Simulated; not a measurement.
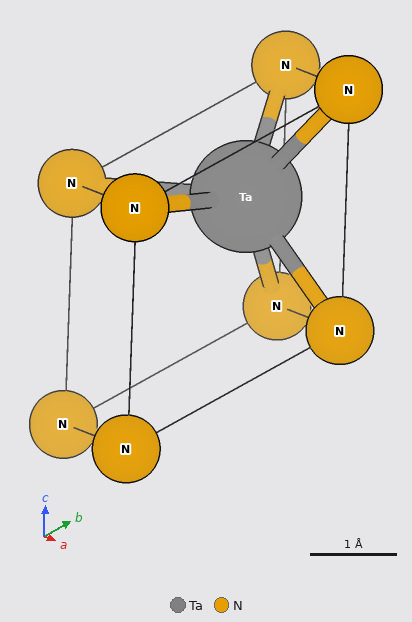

Figure 1. The structure as given in the input (ball-and-stick view of the cell of the calculation, set on other vectors, seen slightly off an axis). An atom can appear more than once, as a periodic image. Near neighbours in the periodic cell (some may lie outside the picture): Ta has 6 N at 1.99 to 2.28 Å and 8 Ta at 2.72 to 2.96 Å; N has 6 Ta at 1.99 to 2.28 Å.

**Run report: TaN, geometry relaxation**

The run: geometry relaxation of TaN (P1, 2 atoms in the cell). Method and program: DFT PBEsol, scalar-relativistic, plane waves, PAW, no spin polarisation.

The structure derives from an entry of the Crystallography Open Database. It belongs to a series of runs on one base structure; here: all atoms moved at random, sigma 0.02 A a component, cell strained at random, sigma 0.03; relaxed back.

Input
```yaml
crystal:
  lattice:
    - [2.9639584938, -0.0128674068, 0.073851324]
    - [-1.4931227481, 2.4780484826, -0.1836061988]
    - [0.0725060984, -0.1662869275, 2.7112055229]
  atoms:
    - { symbol: Ta, position: [0.3264681263, 0.6620577716, 0.4996265527] }
    - { symbol: "N", position: [0.006865207, 0.0046088951, 0.0003734473] }
basis:
  ecutwfc: 420
kpoints:
  mp_grid: { grid: [12, 12, 12] }
hamiltonian:
  xc: pbesol
scf:
  occupations: { method: gaussian, width: 0.15 }
output:
  forces: true
  stress: true
  eigenvalues: true
relax:
  adjacent_minimum: "off"
  f_tol: 0.01
  max_steps: 80
```

Run on 2 threads of Intel Xeon @ 2.50GHz (Skylake/Cascade Lake), 192 GiB of memory available, shared host.

Launch command:
```bash
dft run input.yaml --threads 2 --pin off --max-ram 5120MiB --backend cpu --events-out ev --progress --plain --runs-dir out
```

Output
```
Warning: output.stress: scf.convergence.dr2_threshold = 1e-7 eV (the SCF's general default) is looser than the 2e-10 eV advised for a printed stress (1e-10 eV for each atom of the cell: 2). What an SCF threshold leaves in a stress goes as its square root, and in the free energy as the threshold itself, and one threshold admits the most on a small cell: of the crystals measured, under no hybrid functional and no lock of the moments, on runs that ended without the residual-converged pass, on stresses that held no estimate of that error, the worst erred by over 100 MPa in a component at 1e-7 eV an atom and by under 5 at 1e-10. Every solve of this run answers to scf.convergence.dr2_threshold, and the tensor of one is reported: a single SCF on the reported geometry and on this run's grids (its basis.xc_grid and basis.ecutrho_ratio typed), with scf.convergence.dr2_threshold at 2e-10 eV or tighter, prints it and tightens no other solve. Else set scf.convergence.dr2_threshold to 2e-10 eV or tighter. The threshold is an SCF's pass mark: one that does not reach it within its budget of iterations ends unconverged, or closes short of it on a stop that the run arms, and scf.convergence.dr2_threshold's page says what that costs each kind of run
Engine: dft, x86_64-unknown-linux-gnu
Pseudopotentials: kind: paw
Pseudopotential: Ta, paw, valence charge 13, recommended cutoff 420 eV (normal), Ta.paw
Pseudopotential: N, paw, valence charge 5, recommended cutoff 420 eV (normal), N.paw
Functional definition: PBEsol
  exchange = pbesol_x
  correlation = pbesol_c
Crystal: 2 atoms, lattice volume = 19.776 Å³
Basis set: ecut = 420 eV, 387 PW (Γ), exchange–correlation on 40×40×40 points (8 copies of the dense FFT grid, shifted against one another)
Bands: 13, of which v1, the nominal top of the filled ones, is band 9 counted from 1 (8 counted from 0)
Symmetry: 1 space group operations
Space group: P1 (ITA 1), of the structure as read, at distance tolerance 2.7e-5 Å
k-points: 868 of 1728 (time reversal used)
Non-local potential: Ta, projectors of the file, l = 0: 3, l = 1: 2, l = 2: 2, l = 3: 1
Non-local potential: N, projectors of the file, l = 0: 2, l = 1: 2, l = 2: 1
PAW form: soft (Blöchl's): semilocal exchange-correlation on the pseudo side does not see the compensation charge
PAW frozen core: Ta, regenerated for the run's functional, and the local potential with it (the file was generated under x = pbe(κ = 0.804, μ = 0.2195149727645171), c = pbe(β = 0.06672455060314922))
PAW frozen core: N, regenerated for the run's functional, and the local potential with it (the file was generated under x = pbe(κ = 0.804, μ = 0.2195149727645171), c = pbe(β = 0.06672455060314922))
PAW one-centre angular grid: Ta, 590 points (default); XC on 64 Gauss nodes
PAW one-centre angular grid: N, 110 points (default); XC on 64 Gauss nodes
Initial density: superposition of atomic densities (neutral atoms: chi_scale 0, normalization atom), corrected by the library's trained network
Initial wavefunctions: pseudopotential atomic-orbital guess
Functional: x = pbesol(κ = 0.804, μ = 0.12345679012345678), c = pbesol(β = 0.046)
SCF iter   1: F=—  HF=-10187.012735 eV  |F-HF|=—  |Δ(HF+E_count)|=         —  Δρ=1.98e-2  dr2=7.26e-2  ethr=1.77e-3  ⟨swp⟩=5.3  Hψ=55971  notcnv=0
preconditioner: auto → none  [metal: Δε(μ)=0.008 eV  Ē_g=11.768 eV  σ=0.150 eV  W_gap=0.03  n_scr=8 (ndim 8)  ℏωp=26.4 eV  f_vac=0.000  D(μ)=0.25/eV (n_scr^D=0)  sad-step TF]
SCF iter   2: F=—  HF=-10187.003831 eV  |F-HF|=—  |Δ(HF+E_count)|=   8.90e-3  Δρ=1.21e-2  dr2=3.11e-2  ethr=4.03e-4  ⟨swp⟩=1.0  Hψ=18228  notcnv=0
SCF iter   3: F=—  HF=-10186.996194 eV  |F-HF|=—  |Δ(HF+E_count)|=   7.64e-3  Δρ=1.19e-3  dr2=1.51e-4  ethr=1.73e-4  ⟨swp⟩=2.0  Hψ=14351  notcnv=0
SCF iter   4: F=—  HF=-10186.996118 eV  |F-HF|=—  |Δ(HF+E_count)|=   7.58e-5  Δρ=2.15e-4  dr2=7.18e-6  ethr=8.40e-7  ⟨swp⟩=2.1  Hψ=18402  notcnv=0
iter 5 did not close the SCF: its close was put off for the readings that it lacked (scf_convergence_deferred on its scf_iter line)
SCF iter   5: F=-10186.996116 eV  HF=-10186.996116 eV  |F-HF|=2.78e-8  |Δ(HF+E_count)|=   2.16e-6  Δρ=2.26e-5  dr2=5.65e-8  ethr=3.99e-8  ⟨swp⟩=2.9  Hψ=18427  notcnv=0
SCF iter   6: F=-10186.996116 eV  HF=-10186.996116 eV  |F-HF|=2.85e-9  |Δ(HF+E_count)|=   5.58e-9  Δρ=5.91e-6  dr2=4.65e-9  ethr=3.14e-10  ⟨swp⟩=2.2  Hψ=39358  notcnv=0
SCF 1 converged in 6 iterations: F = -10186.996116 eV  dr2 = 4.65e-9
  greatest PAW one-centre occupation: 1.000 electrons in one spin orbital (limit 2), on the Ta atom at site 0 (counted from 0), in its partial waves of l = 0
relax step   1: F+E_penalty+E_count = -10186.99611570 eV  Δ(F+E_penalty+E_count) = +0.000e0 eV  max|allowed force component| = 1.202e0 eV/Å  Δτ_max = 0.0000 Å  (6 SCF iters, dr2 threshold 2.50e-6 eV, accepted)
Initial density: handed on by an earlier stage of this run
Initial wavefunctions: those handed on with the density
iter 1 solved again at ethr=2.41e-5 eV; its pass at ethr=3.10e-3 eV (dr2=4.35e-3 eV) is discarded
SCF iter   1: F=—  HF=-10187.050826 eV  |F-HF|=—  |Δ(HF+E_count)|=         —  Δρ=5.58e-3  dr2=4.37e-3  ethr=2.41e-5  ⟨swp⟩=1.5  Hψ=52601  notcnv=0
preconditioner: auto → none  [metal: Δε(μ)=0.003 eV  Ē_g=11.861 eV  σ=0.150 eV  W_gap=0.01  n_scr=8 (ndim 8)  ℏωp=26.4 eV  f_vac=0.000  D(μ)=0.23/eV (n_scr^D=0)]
SCF iter   2: F=—  HF=-10187.049233 eV  |F-HF|=—  |Δ(HF+E_count)|=   1.59e-3  Δρ=1.89e-3  dr2=2.90e-4  ethr=2.41e-5  ⟨swp⟩=2.0  Hψ=13986  notcnv=0
SCF iter   3: F=—  HF=-10187.049186 eV  |F-HF|=—  |Δ(HF+E_count)|=   4.69e-5  Δρ=4.98e-4  dr2=1.26e-5  ethr=1.61e-6  ⟨swp⟩=2.6  Hψ=16630  notcnv=0
iter 4 did not close the SCF: its close was put off for the readings that it lacked (scf_convergence_deferred on its scf_iter line)
SCF iter   4: F=-10187.049190 eV  HF=-10187.049190 eV  |F-HF|=2.98e-8  |Δ(HF+E_count)|=   3.43e-6  Δρ=4.11e-5  dr2=1.44e-7  ethr=7.02e-8  ⟨swp⟩=1.3  Hψ=12256  notcnv=0
iter 5 did not close the SCF: its close was put off for the readings that it lacked (scf_convergence_deferred on its scf_iter line)
SCF iter   5: F=-10187.049190 eV  HF=-10187.049190 eV  |F-HF|=5.53e-10  |Δ(HF+E_count)|=   1.80e-8  Δρ=7.20e-6  dr2=3.19e-9  ethr=8.01e-10  ⟨swp⟩=2.1  Hψ=18262  notcnv=0
SCF iter   6: F=-10187.049190 eV  HF=-10187.049190 eV  |F-HF|=2.73e-11  |Δ(HF+E_count)|=  7.28e-11  Δρ=1.20e-6  dr2=1.00e-10  ethr=1.77e-11  ⟨swp⟩=1.1  Hψ=34548  notcnv=0
SCF 2 converged in 6 iterations: F = -10187.049190 eV  dr2 = 1.00e-10
relax step   2: F+E_penalty+E_count = -10187.04918990 eV  Δ(F+E_penalty+E_count) = -5.307e-2 eV  max|allowed force component| = 3.107e-1 eV/Å  Δτ_max = 0.0278 Å  (6 SCF iters, dr2 threshold 9.03e-5 eV, accepted)
SCF iter   1: F=—  HF=-10187.053763 eV  |F-HF|=—  |Δ(HF+E_count)|=         —  Δρ=2.10e-3  dr2=6.58e-4  ethr=3.73e-5  ⟨swp⟩=2.6  Hψ=37111  notcnv=0
preconditioner: auto → none  [metal: Δε(μ)=0.015 eV  Ē_g=11.861 eV  σ=0.150 eV  W_gap=0.06  n_scr=8 (ndim 8)  ℏωp=26.4 eV  f_vac=0.000  D(μ)=0.24/eV (n_scr^D=0)]
SCF iter   2: F=—  HF=-10187.053520 eV  |F-HF|=—  |Δ(HF+E_count)|=   2.44e-4  Δρ=7.06e-4  dr2=4.31e-5  ethr=3.65e-6  ⟨swp⟩=2.0  Hψ=21526  notcnv=0
SCF iter   3: F=—  HF=-10187.053512 eV  |F-HF|=—  |Δ(HF+E_count)|=   7.73e-6  Δρ=1.86e-4  dr2=1.77e-6  ethr=2.39e-7  ⟨swp⟩=2.5  Hψ=15301  notcnv=0
iter 4 did not close the SCF: its close was put off for the readings that it lacked (scf_convergence_deferred on its scf_iter line)
SCF iter   4: F=-10187.053512 eV  HF=-10187.053512 eV  |F-HF|=1.75e-9  |Δ(HF+E_count)|=   3.82e-7  Δρ=1.36e-5  dr2=1.42e-8  ethr=9.83e-9  ⟨swp⟩=1.5  Hψ=12859  notcnv=0
iter 5 did not close the SCF: its close was put off for the readings that it lacked (scf_convergence_deferred on its scf_iter line)
SCF iter   5: F=-10187.053512 eV  HF=-10187.053512 eV  |F-HF|=7.82e-11  |Δ(HF+E_count)|=   3.59e-9  Δρ=2.89e-6  dr2=4.84e-10  ethr=7.89e-11  ⟨swp⟩=2.0  Hψ=18182  notcnv=0
SCF iter   6: F=-10187.053512 eV  HF=-10187.053512 eV  |F-HF|=3.64e-12  |Δ(HF+E_count)|=  5.46e-12  Δρ=3.76e-7  dr2=1.20e-11  ethr=2.69e-12  ⟨swp⟩=1.0  Hψ=34151  notcnv=0
SCF 3 converged in 6 iterations: F = -10187.053512 eV  dr2 = 1.20e-11
relax step   3: F+E_penalty+E_count = -10187.05351245 eV  Δ(F+E_penalty+E_count) = -4.323e-3 eV  max|allowed force component| = 2.055e-2 eV/Å  Δτ_max = 0.0109 Å  (6 SCF iters, dr2 threshold 6.03e-6 eV, accepted)
SCF iter   1: F=—  HF=-10187.053519 eV  |F-HF|=—  |Δ(HF+E_count)|=         —  Δρ=2.55e-4  dr2=1.16e-5  ethr=5.18e-7  ⟨swp⟩=2.0  Hψ=29594  notcnv=0
preconditioner: auto → none  [metal: Δε(μ)=0.013 eV  Ē_g=11.861 eV  σ=0.150 eV  W_gap=0.05  n_scr=8 (ndim 8)  ℏωp=26.4 eV  f_vac=0.000  D(μ)=0.24/eV (n_scr^D=0)]
SCF iter   2: F=—  HF=-10187.053517 eV  |F-HF|=—  |Δ(HF+E_count)|=   2.45e-6  Δρ=8.50e-5  dr2=7.12e-7  ethr=6.46e-8  ⟨swp⟩=2.0  Hψ=21369  notcnv=0
iter 3 did not close the SCF: its close was put off for the readings that it lacked (scf_convergence_deferred on its scf_iter line)
SCF iter   3: F=-10187.053517 eV  HF=-10187.053517 eV  |F-HF|=3.65e-9  |Δ(HF+E_count)|=   1.63e-7  Δρ=2.36e-5  dr2=3.02e-8  ethr=3.95e-9  ⟨swp⟩=2.3  Hψ=15490  notcnv=0
iter 4 did not close the SCF: its close was put off for the readings that it lacked (scf_convergence_deferred on its scf_iter line)
SCF iter   4: F=-10187.053517 eV  HF=-10187.053517 eV  |F-HF|=3.64e-11  |Δ(HF+E_count)|=   4.49e-9  Δρ=2.80e-6  dr2=4.77e-10  ethr=1.68e-10  ⟨swp⟩=1.8  Hψ=15230  notcnv=0
iter 5 did not close the SCF: its close was put off for the readings that it lacked (scf_convergence_deferred on its scf_iter line)
SCF iter   5: F=-10187.053517 eV  HF=-10187.053517 eV  |F-HF|=7.28e-12  |Δ(HF+E_count)|=  1.22e-10  Δρ=4.82e-7  dr2=1.32e-11  ethr=2.65e-12  ⟨swp⟩=2.4  Hψ=18296  notcnv=0
SCF iter   6: F=-10187.053517 eV  HF=-10187.053517 eV  |F-HF|=3.64e-12  |Δ(HF+E_count)|=  3.64e-12  Δρ=6.59e-8  dr2=3.48e-13  ethr=1.00e-12  ⟨swp⟩=1.0  Hψ=26040  notcnv=0
SCF 4 converged in 6 iterations: F = -10187.053517 eV  dr2 = 3.48e-13
relax step   4: F+E_penalty+E_count = -10187.05351686 eV  Δ(F+E_penalty+E_count) = -4.408e-6 eV  max|allowed force component| = 1.804e-2 eV/Å  Δτ_max = 0.0013 Å  (6 SCF iters, accepted)
SCF iter   1: F=—  HF=-10187.053528 eV  |F-HF|=—  |Δ(HF+E_count)|=         —  Δρ=1.44e-4  dr2=3.92e-6  ethr=2.10e-7  ⟨swp⟩=2.0  Hψ=29531  notcnv=0
preconditioner: auto → none  [metal: Δε(μ)=0.022 eV  Ē_g=11.861 eV  σ=0.150 eV  W_gap=0.08  n_scr=8 (ndim 8)  ℏωp=26.4 eV  f_vac=0.000  D(μ)=0.24/eV (n_scr^D=0)]
SCF iter   2: F=—  HF=-10187.053529 eV  |F-HF|=—  |Δ(HF+E_count)|=   4.58e-7  Δρ=4.81e-5  dr2=2.35e-7  ethr=2.18e-8  ⟨swp⟩=2.0  Hψ=21273  notcnv=0
iter 3 did not close the SCF: its close was put off for the readings that it lacked (scf_convergence_deferred on its scf_iter line)
SCF iter   3: F=-10187.053529 eV  HF=-10187.053529 eV  |F-HF|=9.64e-10  |Δ(HF+E_count)|=   5.68e-8  Δρ=1.36e-5  dr2=1.01e-8  ethr=1.30e-9  ⟨swp⟩=2.3  Hψ=15430  notcnv=0
iter 4 did not close the SCF: its close was put off for the readings that it lacked (scf_convergence_deferred on its scf_iter line)
SCF iter   4: F=-10187.053529 eV  HF=-10187.053529 eV  |F-HF|=1.27e-11  |Δ(HF+E_count)|=   1.23e-9  Δρ=1.66e-6  dr2=1.59e-10  ethr=5.64e-11  ⟨swp⟩=1.9  Hψ=15645  notcnv=0
iter 5 did not close the SCF: its close was put off for the readings that it lacked (scf_convergence_deferred on its scf_iter line)
SCF iter   5: F=-10187.053529 eV  HF=-10187.053529 eV  |F-HF|=3.64e-12  |Δ(HF+E_count)|=  4.18e-11  Δρ=2.82e-7  dr2=4.47e-12  ethr=1.00e-12  ⟨swp⟩=2.5  Hψ=18623  notcnv=0
SCF iter   6: F=-10187.053529 eV  HF=-10187.053529 eV  |F-HF|=7.28e-12  |Δ(HF+E_count)|=  5.46e-12  Δρ=3.76e-8  dr2=1.21e-13  ethr=1.00e-12  ⟨swp⟩=1.0  Hψ=26040  notcnv=0
SCF 5 converged in 6 iterations: F = -10187.053529 eV  dr2 = 1.21e-13
relax step   5: F+E_penalty+E_count = -10187.05352887 eV  Δ(F+E_penalty+E_count) = -1.201e-5 eV  max|allowed force component| = 4.880e-4 eV/Å  Δτ_max = 0.0007 Å  (6 SCF iters, accepted)
```

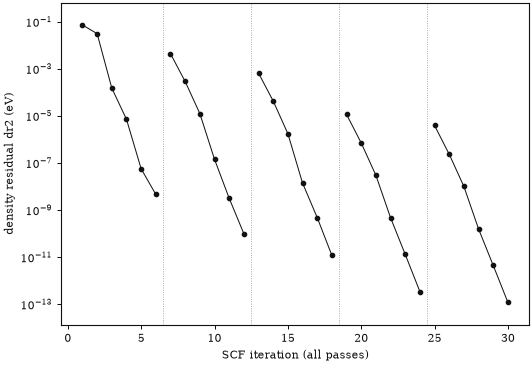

Figure 2. Convergence of the self-consistent field: density residual dr2 against the SCF iteration. The dotted lines part the SCF passes of the relaxation: geometry steps, rejected trials and re-solves on a re-selected basis. The 5 passes take 6 iterations each, 30 in all.

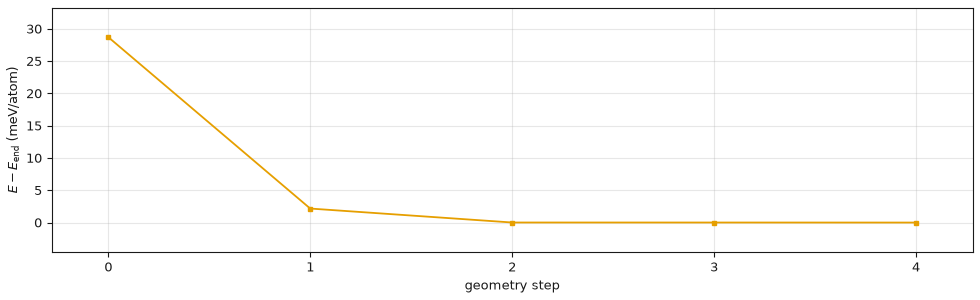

Figure 3. Progress of the relaxation, step by step (the first geometry is step 0 here and step 1 in the log).

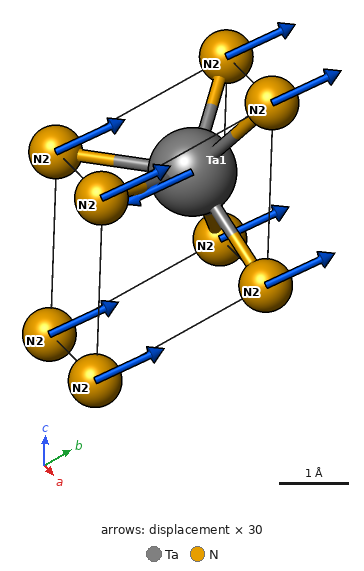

Figure 4. The starting structure with the displacements as blue arrows, magnified 30 times (ball-and-stick view of the cell of the calculation, set on other vectors, seen slightly off an axis). The energy falls by 28.7 meV per atom in 4 geometry steps. The largest force component goes from 1.2 to 0.00049 eV/Å. The largest moves, 0.039 Å, are those of Ta1 and N2. Largest moves by element: Ta 0.039 Å, N 0.039 Å. The cell stays as it was. Among the contacts that change: Ta1–N2 2.181 → 2.123 Å. Among the angles that change: Ta1–N2–Ta1 132.8° → 129.2°, Ta1–N2–Ta1 138.0° → 134.7°, Ta1–N2–Ta1 135.3° → 138.3°. The space group stays P1 (No. 1). (Atoms are counted from 1 in the order of the input.)

```
SCF converged after 6 iterations
Free energy (F): -10187.053529 eV
Harris-Foulkes:  -10187.053529 eV  (|F-HF|=7.28e-12)
Internal energy: -10187.050854 eV  (E = F + TS)
E sigma→0 (E₀):  -10187.052191 eV
Entropy (-TS):   -0.002675 eV (-1.338 meV/atom)
Fermi energy:    22.299944 eV
--- Per-component energies (eV) ---
  E_band       = -20.338277
  E_kinetic    = 507.627493
  E_local      = -556.901926  (includes V_loc(G=0)·N_el)
  E_nonlocal   = 64.530481
  E_hartree    = 192.905121
  E_xc         = -280.260621
  E_vxc        = -284.719854  (∫ρ·V_xc dr)
  E_paw        = -8396.804921  (= ΣΔE_a)
  E_vpaw       = -136.684953  (= ΣTr[D̂ρ^β])
  E_aug_tail   = 0.000242  (compensation charges beyond the density's cutoff)
  E_ewald      = -1718.388467
  E_core_change = 0.241745  (= ΣΔE_core)
  E_smearing   = -0.002675  (= −TS)
  E_closure    = 0.000000  (closes the sum)
  Σ components = -10187.053529   (vs F -10187.053529, Δ=0.00e0)
--- Forces (eV/Å), atoms counted from 1 ---
  atom   1  Ta     0.00048797    -0.00002009     0.00010618
  atom   2  N     -0.00048803     0.00002030    -0.00010630
  max |Σ_I F_I| component: 2.12e-7 eV/Å
--- Stress (GPa, compression-positive) ---
       16.213992       0.494662     -14.495441
        0.494662      34.158182      36.269207
      -14.495441      36.269207      65.924412
  P = ⅓ Tr σ = 38.7655 GPa (387.655 kbar)
--- Band table (eV; the first three rows and the last of 868) ---
  k-point 0: bands = ["-46.0280", "-12.2528", "-12.2024", "-12.1161", "3.6747", "16.4079", "16.8061", "17.6903", "19.3975", "23.7158", "25.3566", "26.2242", "27.5004"]
  k-point 1: bands = ["-46.0208", "-12.3500", "-12.2029", "-12.1188", "3.8609", "16.4699", "16.8340", "17.3329", "19.7267", "23.7951", "24.6878", "25.8826", "27.7923"]
  k-point 2: bands = ["-46.0011", "-12.6541", "-12.1798", "-12.1009", "4.3792", "16.1470", "16.7064", "17.1471", "20.6958", "23.2719", "23.8922", "25.6969", "27.8172"]
  k-point 867: bands = ["-45.8403", "-13.4940", "-13.0628", "-12.2148", "5.7342", "14.1842", "15.6378", "15.7495", "22.1002", "26.7432", "27.4411", "29.0263", "29.9080"]
--- Relaxed structure (5 steps of the walk, 5 accepted, 0 SCFs on fresh bases) ---
  F+E_penalty+E_count = -10187.05352887 eV   max|allowed force component| = 4.880e-4 eV/Å
  atoms:
    - { symbol: Ta, position: [0.34071721251850795, 0.6744048260661002, 0.5013773502077404] }
    - { symbol: N, position: [-0.007383879218507976, -0.007738159366100359, -0.0013773502077405176] }
```

Trajectory as extended XYZ (Å, eV, eV/Å), 5 frames, from step=1 to step=5
```
2
Lattice="2.9640 -0.0129 0.0739 -1.4931 2.4780 -0.1836 0.0725 -0.1663 2.7112" Properties=species:S:1:pos:R:3:forces:R:3 step=1 energy=-10186.99612
Ta    0.0153    1.5533    1.2571    0.7888   1.2021   0.5723
N     0.0135    0.0113    0.0007   -0.7888  -1.2021  -0.5723
2
Lattice="2.9640 -0.0129 0.0739 -1.4931 2.4780 -0.1836 0.0725 -0.1663 2.7112" Properties=species:S:1:pos:R:3:forces:R:3 step=2 energy=-10187.04919
Ta    0.0332    1.5739    1.2626    0.2414   0.3107   0.0548
N    -0.0043   -0.0093   -0.0048   -0.2414  -0.3107  -0.0548
2
Lattice="2.9640 -0.0129 0.0739 -1.4931 2.4780 -0.1836 0.0725 -0.1663 2.7112" Properties=species:S:1:pos:R:3:forces:R:3 step=3 energy=-10187.05351
Ta    0.0388    1.5831    1.2610    0.0205   0.0071  -0.0112
N    -0.0100   -0.0185   -0.0032   -0.0205  -0.0071   0.0112
2
Lattice="2.9640 -0.0129 0.0739 -1.4931 2.4780 -0.1836 0.0725 -0.1663 2.7112" Properties=species:S:1:pos:R:3:forces:R:3 step=4 energy=-10187.05352
Ta    0.0392    1.5838    1.2601   -0.0019  -0.0023   0.0180
N    -0.0104   -0.0192   -0.0022    0.0019   0.0023  -0.0180
2
Lattice="2.9640 -0.0129 0.0739 -1.4931 2.4780 -0.1836 0.0725 -0.1663 2.7112" Properties=species:S:1:pos:R:3:forces:R:3 step=5 energy=-10187.05353
Ta    0.0393    1.5835    1.2607    0.0005   0.0000   0.0001
N    -0.0104   -0.0189   -0.0029   -0.0005   0.0000  -0.0001
```

Key numbers

| quantity | value |
| --- | --- |
| outcome | converged |
| space group (tolerance 0.01 Å) | P1 (1) |
| electrons treated | 18 |
| free energy | −10187.0535 eV |
| Fermi energy | 22.300 eV |
| gap on the k-point mesh | none (metallic) |
| pressure | 38.77 GPa |
| final volume | 19.78 Å³ |
| largest force (length of the vector) at the end | under 0.001 eV/Å |
| final cell | a = 2.965 Å, b = 2.899 Å, c = 2.717 Å, α = 97.43°, β = 87.03°, γ = 121.34° |
| wall time | 82 s (CPU time 2.6 min) |
| peak memory | 0.67 GiB |

Notes

The program warns: the SCF threshold is looser than advised for the printed stress. Spin–orbit coupling is left out, which matters for Ta.
